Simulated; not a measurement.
# CH₆AlBO: single points with varied inputs, part 2 of 2

Gaussian basis; the settings change from run to run. Earlier steps stand in the parts before.

## Step 7: SVWN5/6-31G*

This run has a grid of angular degree 47.

The input, in.yaml:

```yaml
crystal:
  periodic: [false, false, false]
  atoms:
    - {symbol: B, position_ang: [-0.976531, 1.676696, -0.316017]}
    - {symbol: O, position_ang: [-0.052459, 1.017821, 0.391012]}
    - {symbol: C, position_ang: [-0.118214, -0.390188, 0.627566]}
    - {symbol: Al, position_ang: [1.340124, -1.385104, -0.266457]}
    - {symbol: H, position_ang: [-1.922520, 1.087330, -0.773985]}
    - {symbol: H, position_ang: [-0.810597, 2.852620, -0.465047]}
    - {symbol: H, position_ang: [-1.099584, -0.780428, 0.319118]}
    - {symbol: H, position_ang: [-0.065654, -0.545122, 1.712335]}
    - {symbol: H, position_ang: [2.260403, -0.668891, -1.338535]}
    - {symbol: H, position_ang: [1.528132, -2.915934, 0.113010]}
basis:
  gaussian: {orbitals: "6-31G*", final_grid: {core_spheres: 20, valence_spheres: 16, degree: 47}}
hamiltonian: {xc: {name: SVWN5}}
output: {forces: true}
```

Started as:

```bash
dft run in.yaml --threads 2 --pin off --events-out ev --progress --plain --max-ram 4352MiB
```

Output, cut to the lines that bear on the results:

```text
Functional definition: SVWN5
  name "SVWN5"
  cite "Dirac, Proc. Camb. Phil. Soc. 26, 376 (1930) doi:10.1017/S0305004100016108"
  cite "Slater, Phys. Rev. 81, 385 (1951) doi:10.1103/PhysRev.81.385"
  cite "Vosko, Wilk & Nusair, Can. J. Phys. 58, 1200 (1980) doi:10.1139/p80-159"
[...]
919 factors; their error is unknown
[...]
mean field -10392.13879799 eV, -381.9040567815 hartree, gradient 4.4e-5 eV, S^2 0.000000; 0 other end points of the search recorded, 0 dependent functions left out
[...]
reference -10392.13884067 eV, -381.9040583501 hartree; 19, 19 occupied and 57, 57 virtual orbitals, 919 factors
Total energy: -10392.13884067 eV, -381.9040583501 hartree
Atom 0 at    -0.976531     1.676696    -0.316017 Å, force     0.126956    -0.117555     0.079906 eV/Å
Atom 1 at    -0.052459     1.017821     0.391012 Å, force     0.031945    -0.189938     0.041662 eV/Å
Atom 2 at    -0.118214    -0.390188     0.627566 Å, force     0.378705     0.425853    -0.310197 eV/Å
Atom 3 at     1.340124    -1.385104    -0.266457 Å, force    -0.201981     0.153241     0.122433 eV/Å
Atom 4 at    -1.922520     1.087330    -0.773985 Å, force    -0.215708    -0.200635    -0.085820 eV/Å
Atom 5 at    -0.810597     2.852620    -0.465047 Å, force     0.083784     0.262919     0.003941 eV/Å
Atom 6 at    -1.099584    -0.780428     0.319118 Å, force    -0.403184    -0.145762    -0.153634 eV/Å
Atom 7 at    -0.065654    -0.545122     1.712335 Å, force     0.043636    -0.071192     0.399397 eV/Å
Atom 8 at     2.260403    -0.668891    -1.338535 Å, force     0.134626     0.112156    -0.157946 eV/Å
Atom 9 at     1.528132    -2.915934     0.113010 Å, force     0.021220    -0.229086     0.060258 eV/Å
Dipole moment:    -0.000335    -0.343758     0.130214 e Å
```

It took 1.6 s on 2 threads of Intel Xeon Platinum 8259CL at 2.50GHz, shared host.

Largest force 0.649 eV/Å, dipole 1.77 D.

## Step 8: RPBE/cc-pVTZ-DK

This run has multiplicity 3, atoms shaken by 0.03 Å, D3(BJ) with three-body dispersion.

The input, in.yaml:

```yaml
crystal:
  periodic: [false, false, false]
  atoms:
    - {symbol: B, position_ang: [-0.987881, 1.706325, -0.295579]}
    - {symbol: O, position_ang: [-0.057932, 1.008048, 0.368473]}
    - {symbol: C, position_ang: [-0.104251, -0.399802, 0.667477]}
    - {symbol: Al, position_ang: [1.337336, -1.360018, -0.275285]}
    - {symbol: H, position_ang: [-1.901109, 1.125782, -0.789117]}
    - {symbol: H, position_ang: [-0.819680, 2.857329, -0.425156]}
    - {symbol: H, position_ang: [-1.073762, -0.775578, 0.308888]}
    - {symbol: H, position_ang: [-0.036376, -0.568960, 1.688929]}
    - {symbol: H, position_ang: [2.278070, -0.632883, -1.381040]}
    - {symbol: H, position_ang: [1.524941, -2.943211, 0.093660]}
basis:
  gaussian: {orbitals: cc-pVTZ-DK}
magnetization: {spin_polarized: true, initial_magnetization: 2}
hamiltonian: {xc: {name: RPBE}, dispersion: d3bjatm}
output: {forces: true}
```

The command is unchanged.

Output, cut to the lines that bear on the results:

```text
Functional definition: RPBE
  name "RPBE"
  cite "Hammer, Hansen & Nørskov, Phys. Rev. B 59, 7413 (1999) doi:10.1103/PhysRevB.59.7413"
  cite "Perdew, Burke & Ernzerhof, Phys. Rev. Lett. 77, 3865 (1996) doi:10.1103/PhysRevLett.77.3865"
[...]
1175 factors; their error is unknown
[...]
mean field -10465.67256005 eV, -384.6063726942 hartree, gradient 1.8e-5 eV, S^2 2.005365; 8 other end points of the search recorded, 0 dependent functions left out
[...]
reference -10465.67261403 eV, -384.6063746780 hartree; 20, 18 occupied and 188, 190 virtual orbitals, 1175 factors
Total energy: -10466.55902999 eV, -384.6389498635 hartree
Relativity: scalar
Atom 0 at    -0.987881     1.706325    -0.295579 Å, force    -1.343708    -0.087075    -1.460022 eV/Å
Atom 1 at    -0.057932     1.008048     0.368473 Å, force     2.439961    -2.285514     2.147118 eV/Å
Atom 2 at    -0.104251    -0.399802     0.667477 Å, force    -3.367036     3.094172    -1.516968 eV/Å
Atom 3 at     1.337336    -1.360018    -0.275285 Å, force     2.267245    -0.840267    -1.726712 eV/Å
Atom 4 at    -1.901109     1.125782    -0.789117 Å, force    -0.390567    -0.175430    -0.061678 eV/Å
Atom 5 at    -0.819680     2.857329    -0.425156 Å, force     0.172089     0.689626     0.129758 eV/Å
Atom 6 at    -1.073762    -0.775578     0.308888 Å, force     0.056007    -0.337297    -0.413565 eV/Å
Atom 7 at    -0.036376    -0.568960     1.688929 Å, force     0.947030    -0.250741     2.227234 eV/Å
Atom 8 at     2.278070    -0.632883    -1.381040 Å, force    -0.379754     0.153094     0.256829 eV/Å
Atom 9 at     1.524941    -2.943211     0.093660 Å, force    -0.401267     0.039433     0.418006 eV/Å
Dipole moment:    -0.561333     0.112513     0.428488 e Å
```

It took 16 s on 2 threads of Intel Xeon Platinum 8259CL at 2.50GHz, shared host; peak memory 0.41 GiB.

Largest force 4.818 eV/Å, dipole 3.43 D, ⟨S²⟩ 2.005.

## Step 9: revPBE0/pcseg-2

Options: atoms shaken by 0.08 Å.

The input, in.yaml:

```yaml
crystal:
  periodic: [false, false, false]
  atoms:
    - {symbol: B, position_ang: [-1.006744, 1.607642, -0.464509]}
    - {symbol: O, position_ang: [-0.029393, 1.046108, 0.399257]}
    - {symbol: C, position_ang: [-0.302608, -0.240273, 0.471044]}
    - {symbol: Al, position_ang: [1.459427, -1.239908, -0.447620]}
    - {symbol: H, position_ang: [-1.932494, 1.063350, -0.772731]}
    - {symbol: H, position_ang: [-0.830744, 2.872686, -0.455994]}
    - {symbol: H, position_ang: [-1.035193, -0.876998, 0.400178]}
    - {symbol: H, position_ang: [-0.046380, -0.542011, 1.795538]}
    - {symbol: H, position_ang: [2.175312, -0.585389, -1.301855]}
    - {symbol: H, position_ang: [1.482286, -2.935031, 0.135362]}
basis:
  gaussian: {orbitals: pcseg-2}
hamiltonian: {xc: {name: revPBE0}}
output: {forces: true}
```

Same command.

Output, cut to the lines that bear on the results:

```text
Functional definition: revPBE0
  name "revPBE0"
  cite "Zhang & Yang, Phys. Rev. Lett. 80, 890 (1998) doi:10.1103/PhysRevLett.80.890"
  cite "Adamo & Barone, J. Chem. Phys. 110, 6158 (1999) doi:10.1063/1.478522"
  cite "Perdew, Burke & Ernzerhof, Phys. Rev. Lett. 77, 3865 (1996) doi:10.1103/PhysRevLett.77.3865"
[...]
1078 factors; their error is unknown
[...]
mean field -10449.38327291 eV, -384.0077524332 hartree, gradient 1.3e-5 eV, S^2 0.000000; 0 other end points of the search recorded, 0 dependent functions left out
[...]
reference -10449.38333149 eV, -384.0077545857 hartree; 19, 19 occupied and 189, 189 virtual orbitals, 1078 factors
Total energy: -10449.38333149 eV, -384.0077545857 hartree
Atom 0 at    -1.006744     1.607642    -0.464509 Å, force     3.391736     4.083947     3.180137 eV/Å
Atom 1 at    -0.029393     1.046108     0.399257 Å, force    -3.783731     3.798251    -3.234956 eV/Å
Atom 2 at    -0.302608    -0.240273     0.471044 Å, force     9.767535    -4.059142     5.504698 eV/Å
Atom 3 at     1.459427    -1.239908    -0.447620 Å, force    -6.021049    -4.809347     6.420316 eV/Å
Atom 4 at    -1.932494     1.063350    -0.772731 Å, force    -1.516483    -1.274099    -1.025263 eV/Å
Atom 5 at    -0.830744     2.872686    -0.455994 Å, force    -0.392686    -1.455233    -0.733751 eV/Å
Atom 6 at    -1.035193    -0.876998     0.400178 Å, force    -5.615424    -1.823110    -1.212822 eV/Å
Atom 7 at    -0.046380    -0.542011     1.795538 Å, force    -0.385995     0.429440    -3.402042 eV/Å
Atom 8 at     2.175312    -0.585389    -1.301855 Å, force     4.216104     3.524155    -4.728445 eV/Å
Atom 9 at     1.482286    -2.935031     0.135362 Å, force     0.339993     1.585138    -0.767872 eV/Å
Dipole moment:     0.032887    -0.080516    -0.258682 e Å
```

It took 4.8 s on 2 threads of Intel Xeon Platinum 8259CL at 2.50GHz, shared host; peak memory 0.44 GiB.

Largest force 11.924 eV/Å, dipole 1.31 D.

## Step 10: CAM-B3LYP/STO-3G

This run has charge +1, multiplicity 2, restricted open-shell orbitals, relativity set to none.

The input, in.yaml:

```yaml
crystal:
  periodic: [false, false, false]
  atoms:
    - {symbol: B, position_ang: [-0.976531, 1.676696, -0.316017]}
    - {symbol: O, position_ang: [-0.052459, 1.017821, 0.391012]}
    - {symbol: C, position_ang: [-0.118214, -0.390188, 0.627566]}
    - {symbol: Al, position_ang: [1.340124, -1.385104, -0.266457]}
    - {symbol: H, position_ang: [-1.922520, 1.087330, -0.773985]}
    - {symbol: H, position_ang: [-0.810597, 2.852620, -0.465047]}
    - {symbol: H, position_ang: [-1.099584, -0.780428, 0.319118]}
    - {symbol: H, position_ang: [-0.065654, -0.545122, 1.712335]}
    - {symbol: H, position_ang: [2.260403, -0.668891, -1.338535]}
    - {symbol: H, position_ang: [1.528132, -2.915934, 0.113010]}
basis:
  gaussian: {orbitals: STO-3G}
total_charge: 1
magnetization: {spin_polarized: false, initial_magnetization: 1}
hamiltonian: {xc: {name: CAM-B3LYP}, pseudopotentials: {relativity: none}}
output: {forces: true}
```

The command is unchanged.

Output, cut to the lines that bear on the results:

```text
Functional definition: CAM-B3LYP
  name "CAM-B3LYP"
  cite "Yanai, Tew & Handy, Chem. Phys. Lett. 393, 51 (2004) doi:10.1016/j.cplett.2004.06.011"
  cite "Iikura, Tsuneda, Yanai & Hirao, J. Chem. Phys. 115, 3540 (2001) doi:10.1063/1.1383587"
  cite "Becke, Phys. Rev. A 38, 3098 (1988) doi:10.1103/PhysRevA.38.3098"
  cite "Lee, Yang & Parr, Phys. Rev. B 37, 785 (1988) doi:10.1103/PhysRevB.37.785"
  cite "Vosko, Wilk & Nusair, Can. J. Phys. 58, 1200 (1980) doi:10.1139/p80-159"
[...]
  # Exact exchange under (alpha + beta erf(omega r))/r, Becke's under what is left of 1/r.
[...]
383 factors; integrals over basis functions are off by at most 6.4e-5 eV
174 factors; integrals over basis functions are off by at most 3.9e-6 eV
[...]
mean field -10315.78387196 eV, -379.0980650052 hartree, gradient 2.3e-5 eV, S^2 0.750000; 6 other end points of the search recorded, 0 dependent functions left out
[...]
Atom 0 at    -0.976531     1.676696    -0.316017 Å, force    -3.531094     2.468041    -3.021741 eV/Å
Atom 1 at    -0.052459     1.017821     0.391012 Å, force     3.001822    -3.314613     2.581420 eV/Å
Atom 2 at    -0.118214    -0.390188     0.627566 Å, force    -1.792835     2.547338     0.446438 eV/Å
Atom 3 at     1.340124    -1.385104    -0.266457 Å, force     2.898978    -2.097098    -1.688771 eV/Å
Atom 4 at    -1.922520     1.087330    -0.773985 Å, force     0.657085     0.378718     0.498121 eV/Å
Atom 5 at    -0.810597     2.852620    -0.465047 Å, force     0.040961    -0.749260     0.109073 eV/Å
Atom 6 at    -1.099584    -0.780428     0.319118 Å, force    -0.181827    -0.522618    -0.920547 eV/Å
Atom 7 at    -0.065654    -0.545122     1.712335 Å, force     1.039244    -0.258680     0.692727 eV/Å
Atom 8 at     2.260403    -0.668891    -1.338535 Å, force    -1.398966    -0.258326     1.316326 eV/Å
Atom 9 at     1.528132    -2.915934     0.113010 Å, force    -0.733367     1.806497    -0.013046 eV/Å
Dipole moment:     0.013653    -0.436185     0.105859 e Å
```

It took 3 s on 2 threads of Intel Xeon Platinum 8259CL at 2.50GHz, shared host.

Largest force 5.262 eV/Å.

## Step 11: The runs in one table

```csv
level,charge,multiplicity,geometry,functions,energy (eV),time
SPW92/def2-TZVPD,0,1,relaxed,211,-10394.263,2.8 s
B2PLYP/def2-TZVPD,0,1,relaxed,211,-10450.150,19 s
r2SCAN/cc-pVTZ,0,1,shaken,208,-10453.147,5.5 s
BHLYP/6-31G*,-1,2,relaxed,76,-10452.129,1.8 s
PBE-QIDH/aug-pcseg-2,-1,2,"relaxed, point charge",326,-10443.940,7.6 min
SVWN5/6-31G*,0,1,relaxed,76,-10392.139,1.6 s
RPBE/cc-pVTZ-DK,0,3,shaken,208,-10466.559,16 s
revPBE0/pcseg-2,0,1,shaken,208,-10449.383,4.8 s
CAM-B3LYP/STO-3G,1,2,relaxed,30,-10315.784,3 s
```

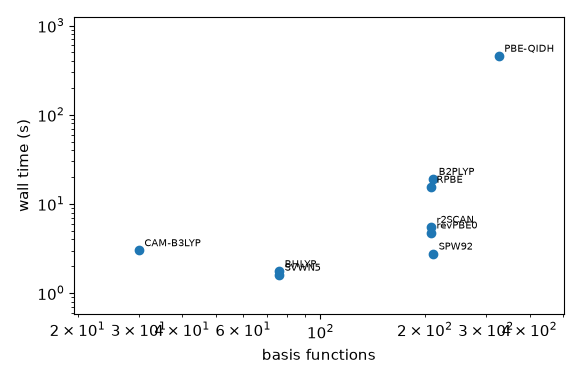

Wall time against the number of basis functions (shared host).

## Step 12: Summary of results

What follows sums up all 2 parts.

| quantity | value |
| --- | --- |
| runs | 9 |
| quickest | SVWN5/6-31G*, 1.6 s |
| slowest | PBE-QIDH/aug-pcseg-2, 7.6 min |
| spread of total energies, same state and geometry | 58.0 eV |
| dipole, same state and geometry | 1.56 to 1.77 D |

**Reading.** PBE-QIDH/aug-pcseg-2 took 286 times as long as SVWN5/6-31G*. The jobs differ in tasks and options as well as level. Total energies at one charge and spin differ by 58 eV between levels, so only differences within one level mean anything. At the PBE0-D4/def2-TZVP geometry and in the same state, runs without warnings or point charges leave forces up to 0.65 eV/Å (SVWN5/6-31G*), against 11.9 eV/Å where the atoms were moved. At that geometry and state the dipole changes by 13 % between the lowest and highest value.
